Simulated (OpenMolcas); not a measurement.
**Gd³⁺ among point charges: CASSCF levels and susceptibility**

How does a field of 6 point charges split the states of Gd³⁺, and what χT follows?

The numbers are computed with OpenMolcas 26.06 (state-averaged CASSCF, spin-orbit coupling by RASSI with atomic mean-field integrals), except any that are marked as measured or tabulated.

## 1. The system

| Item | Value |
| --- | --- |
| Species | Gd³⁺ (gadolinium, Z = 64, 61 electrons) |
| Basis | ANO-RCC-VDZP [7s6p4d2f1g], 68 functions |
| Scalar Hamiltonian | DKH2, point nucleus |
| Inactive shells | 1s 2s 2p 3s 3p 3d 4s 4p 4d 5s 5p |
| Active space | 7 electrons in 7 orbitals (4f) |
| Some configurations of this space | 4f7 |
| Orbitals | optimised for the highest spin of each parity, averaged over all roots |

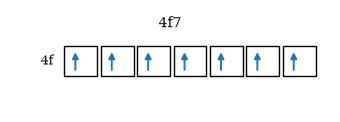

The shells outside the core, filled by Hund's rule for the drawing.

The ion sits among 6 point charges of -0.25 e arranged as a tetragonal octahedron (D4h), 2.76 Å from the ion, with the axial distance 3.284 Å.

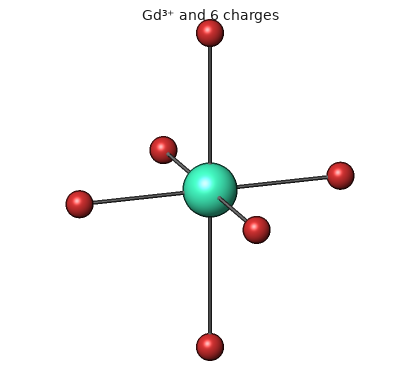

The ion and the point charges (red).

The work runs as a chain of OpenMolcas steps in one folder; each step below is one input file. Labels, J, g values, rates, χT and fits are worked out afterwards by a script from the matrices that RASSI stores. The input lists half of the charges; inversion (Group=XYZ) makes the rest.

## 2. Basis and integrals

Contents of a.inp:

```
&GATEWAY
Coord
1

Gd 0.0 0.0 0.0
Basis=ANO-RCC-VDZP
Group=XYZ
NoMove
AngMom=0.0 0.0 0.0
AMFI
XField
3 Angstrom 0
2.760000 0.000000 0.000000 -0.250000
0.000000 2.760000 0.000000 -0.250000
0.000000 0.000000 3.284400 -0.250000
&SEWARD
```

Started as:

```
OMP_NUM_THREADS=1 MOLCAS_MEM=2252 MOLCAS_PROJECT=a pymolcas a.inp > a.log
```

Standard output:

```text
Basis set label: GD.ANO-RCC...7S6P4D2F1G.

      Electronic valence basis set:
      ------------------
      Associated Effective Charge  64.000000 au
      Associated Actual Charge     64.000000 au
      Nuclear Model: Point charge

      Shell  nPrim  nBasis  Cartesian Spherical Contaminant
         s      25       7        X
         p      22       6        X
         d      15       4                 X
         f      11       2                 X
         g       4       1                 X
                  Relativistic Douglas-Kroll-Hess integrals:
                    - DKH order of Hamiltonian: 2
                    - DKH order of Properties : 0
                  Atomic mean-field integrals
```

## 3. Reference wave functions, octets of odd parity, 1 root

Contents of a.inp:

```
&RASSCF
FileOrb=start.orb
Symmetry=2
Spin=8
nActEl=7 0 0
Inactive=15 12
Ras2=0 7
CIRoot=1 1 1
SDav=1
CIMx=300
Iter=120 100
PrWF=0.3
OrbListing=Nothing
MaxOrb=0
>>> COPY $Project.JobIph JOB001
```

Started as:

```
OMP_NUM_THREADS=1 MOLCAS_MEM=2252 MOLCAS_PROJECT=a pymolcas a.inp > a.log
```

start.orb holds the contracted functions of the basis, ordered by shell, or the orbitals of the step before.

Standard output, cut to the lines that bear on the results:

```text
[...]
      Number of active orbitals                  7
[...]
      Spin quantum number                      3.5
[...]
      Active orbitals                            0   7
[...]
      Number of CSFs                             1
      Number of root(s) required                 1
[...]
      Convergence after  8 iterations
[...]
      Natural orbitals and occupation numbers for root  1
      sym 2:   1.000000   1.000000   1.000000   1.000000   1.000000   1.000000   1.000000
::    RASSCF root number  1 Total energy: -11261.18118266
```

## 4. Reference wave functions, sextets of odd parity, 48 roots

Contents of a.inp:

```
&RASSCF
FileOrb=start.orb
Symmetry=2
Spin=6
nActEl=7 0 0
Inactive=15 12
Ras2=0 7
CIRoot=48 48 1
SDav=48
CIMx=300
Iter=120 100
PrWF=0.3
OrbListing=Nothing
MaxOrb=0
CIOnly
>>> COPY $Project.JobIph JOB002
```

Started as:

```
OMP_NUM_THREADS=1 MOLCAS_MEM=2252 MOLCAS_PROJECT=a pymolcas a.inp > a.log
```

Standard output, cut to the lines that bear on the results:

```text
[...]
      Number of active orbitals                  7
[...]
      Spin quantum number                      2.5
[...]
      Active orbitals                            0   7
[...]
      Number of CSFs                            48
      Number of root(s) required                48
[...]
      Natural orbitals and occupation numbers for root  1
      sym 2:   0.997159   0.999982   1.000371   1.001489   1.001666   1.000980   0.998352
      Natural orbitals and occupation numbers for root  2
      sym 2:   0.998352   0.999982   1.001666   1.001489   1.000371   1.000980   0.997159
      Natural orbitals and occupation numbers for root  3
      sym 2:   0.998982   0.999908   1.001018   1.000000   1.001018   1.000092   0.998982
::    RASSCF root number  1 Total energy: -11260.99349210
::    RASSCF root number  2 Total energy: -11260.99349210
::    RASSCF root number  3 Total energy: -11260.99345581
[...]
::    RASSCF root number 27 Total energy: -11260.87836290
::    RASSCF root number 28 Total energy: -11260.87835200
::    RASSCF root number 29 Total energy: -11260.87835200
::    RASSCF root number 30 Total energy: -11260.87834990
```

CIOnly: the orbitals of an earlier block are kept, and only the CI is solved.

## 5. RASSI: spin-orbit coupling between the states

Contents of a.inp:

```
&RASSI
NrOfJobIphs=2 1 16
1
1 2 3 4 5 6 7 8 9 10 11 12 13 14 15 16
IphNames
JOB001
JOB002
EJob
SpinOrbit
DIPRint=1.0
SOCoupling=1000.0
Subsets=2
Property=9
'ANGMOM' 1 'ANGMOM' 2 'ANGMOM' 3 'MLTPL  1' 1 'MLTPL  1' 2 'MLTPL  1' 3
'AMFI' 1 'AMFI' 2 'AMFI' 3
SOProperty=3
'ANGMOM' 1 'ANGMOM' 2 'ANGMOM' 3
```

Standard output, cut to the lines that bear on the results:

```text
SPIN-FREE ENERGIES:
  (Shifted by EMIN (a.u.) =     -11261.1811826648)
 SF State       Relative EMIN(au)   Rel lowest level(eV)    D:o, cm**(-1)      L_eff
     1             0.0000000000        0.0000000000              0.0000         0.0
     2             0.1876905681        5.1073205435          41193.3182         1.0
     3             0.1876905681        5.1073205435          41193.3182         1.0
     4             0.1877268548        5.1083079544          41201.2823         1.0
     5             0.2004482823        5.4544756330          43993.3129         6.0
     6             0.2004485989        5.4544842458          43993.3823         6.0
     7             0.2004485989        5.4544842458          43993.3823         6.0
     8             0.2004488985        5.4544924001          43993.4481         6.0
     9             0.2004603372        5.4548036630          43995.9586         6.0
    10             0.2004626610        5.4548668950          43996.4686         6.0
[...]
Eigenvalues of complex Hamiltonian:
   -----------------------------------
  (Shifted by EMIN (a.u.) =     -11261.1811826648)
 SO State       Relative EMIN(au)   Rel lowest level(eV)    D:o, cm**(-1)     J-value
     1            -0.0039295127        0.0000000000              0.0000         3.5
     2            -0.0039295127        0.0000000000              0.0000         3.5
     3            -0.0039287615        0.0000204420              0.1649         3.2
     4            -0.0039287615        0.0000204420              0.1649         3.2
     5            -0.0039272594        0.0000613143              0.4945         2.6
     6            -0.0039272594        0.0000613143              0.4945         2.6
     7            -0.0039250075        0.0001225937              0.9888         1.4
     8            -0.0039250075        0.0001225937              0.9888         1.4
     9             0.1875977807        5.2117231574          42035.3821         1.5
    10             0.1875977807        5.2117231574          42035.3821         1.5
    11             0.1876416064        5.2129157166          42045.0008         2.4
[...]
```

These steps took 42 s in all on 1 thread, shared host.

Spin-free states, with their symmetry labels:

```
state  degeneracy  E (cm-1)
  8A1           1         0
```

With spin-orbit coupling:

```json
{"E (cm-1)": "0.0", "Degeneracy": "2", "Label": "E1/2", "2S+1": "8", "J": "3.50", "abs mJ (%)": "1/2 (100)", "g": "2.00 7.99 7.99"}
{"E (cm-1)": "0.2", "Degeneracy": "2", "Label": "E3/2", "2S+1": "8", "J": "3.50", "abs mJ (%)": "3/2 (100)", "g": "0.00 0.00 5.99"}
{"E (cm-1)": "0.5", "Degeneracy": "2", "Label": "E3/2", "2S+1": "8", "J": "3.50", "abs mJ (%)": "5/2 (100)", "g": "0.00 0.00 9.98"}
{"E (cm-1)": "1.0", "Degeneracy": "2", "Label": "E1/2", "2S+1": "8", "J": "3.50", "abs mJ (%)": "7/2 (100)", "g": "0.00 0.00 13.98"}
```

The table of states holds 1 of 10 computed; the rest, higher up, is left out. Principal g values are given for doublets only; a zero marks a field direction without first-order Zeeman splitting.

Powder χT (cm³ K/mol): 7.83 at 2 K, 7.85 at 5 K, 7.85 at 10 K, 7.85 at 20 K, 7.85 at 50 K, 7.85 at 100 K, 7.85 at 150 K, 7.85 at 200 K, 7.85 at 250 K, 7.85 at 300 K.

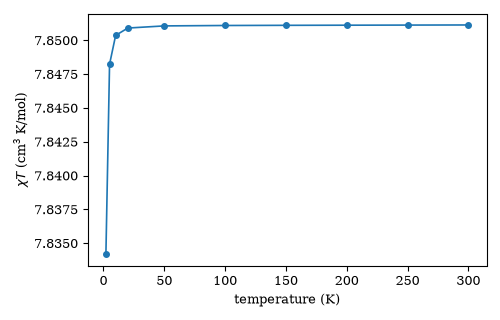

χT against temperature.

Stevens parameters of the J = 7/2 multiplet, 1 cm⁻¹ wide (cm⁻¹): B20 = 2.747e-02.

Orbitals of the lowest block (energies include the constant potential of the surroundings):

```
shell     space  energy (hartree)  mean occupation  ⟨r²⟩ (bohr²)
   1s  inactive        -1853.9099            2.000      0.000621
   2s  inactive         -311.1862            2.000        0.0102
   2p  inactive         -277.4180            6.000       0.00822
   3s  inactive          -71.3380            2.000        0.0677
   3p  inactive          -60.5924            6.000        0.0679
   3d  inactive          -46.0981           10.000        0.0573
   4s  inactive          -15.7309            2.000         0.346
   4p  inactive          -12.0783            6.000         0.389
   4d  inactive           -6.8405           10.000         0.473
   4f      RAS2                              7.000         0.847
   5s  inactive           -2.8658            2.000          2.05
   5p  inactive           -1.8612            6.000          2.70
```

## 6. What came out

```
                 quantity                              value
                   method                             CASSCF
   spin-free ground state    8A1, 1-fold in its orbital part
             lowest level  2-fold E1/2, g = 2.00, 7.99, 7.99
               next level                           0.2 cm⁻¹
              χT at 300 K                     7.85 cm³ K/mol
effective moment at 300 K                            7.92 μB
```

What this shows: The spin-free ground state (8A1) comes to 100 % from free-ion S terms and keeps the highest spin of the shell. The sextets rest on orbitals optimised for another spin in at least one step, which raises them against the optimised states. Not all states of the active space went into the spin-orbit step. Terms of lower spin are left out of the spin-orbit mixing, so the small splitting that they give the half-filled shell's ground term is missing or unsound. High states of lower spin are left out of the spin-orbit mixing, and CASSCF puts spin-flip levels too high. Point charges carry no covalency, so the field is a model and not that of real ligands.
